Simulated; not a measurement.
# How the magnetic order of FeCO₃ melts

Siderite (FeCO₃), trigonal, space group R3̄c (No. 167); a = 4.689 Å and c = 15.373 Å. Classical Heisenberg spins (432 of them), simulated by Monte Carlo with exchange couplings computed with PBEsol with a Hubbard term (U − J = 4.5 eV on Fe, a chosen value on which the result depends).

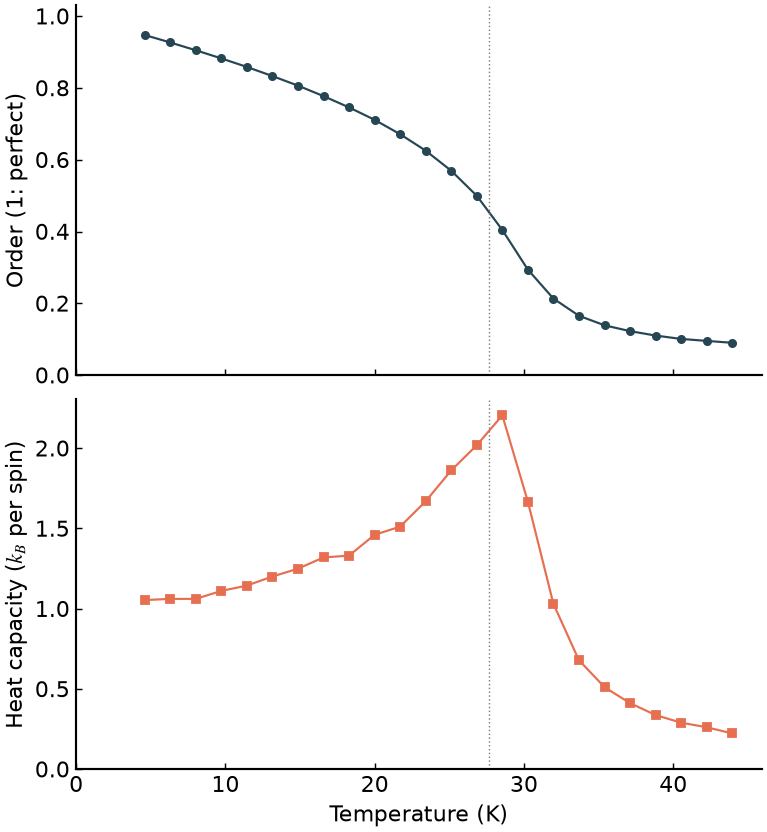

The heat capacity peaks near 28 K, where the antiferromagnetic order breaks down; the grid of temperatures makes this uncertain by some 2 K. Mean-field theory with the same couplings puts the transition at 38 K, about 40 % higher, because it leaves out the fluctuations of neighbouring spins. Couplings and temperature belong to the order that was computed; the real material may order differently. Above the peak a little order remains because the simulated piece of crystal is finite, and the scatter of the points is statistical. Towards low temperature the heat capacity tends to one k_B per spin, not to zero: the spins are classical vectors.

Cost of the run (SCF, exchange couplings and bands, from a saved state, PBEsol+U, spin-polarised, FeCO3, 10 atoms, k-mesh 8×8×8, cutoff 420 eV): 56 min of wall time on 4 threads of Arm Neoverse V2, shared host. The earlier runs whose files it reads are not counted.
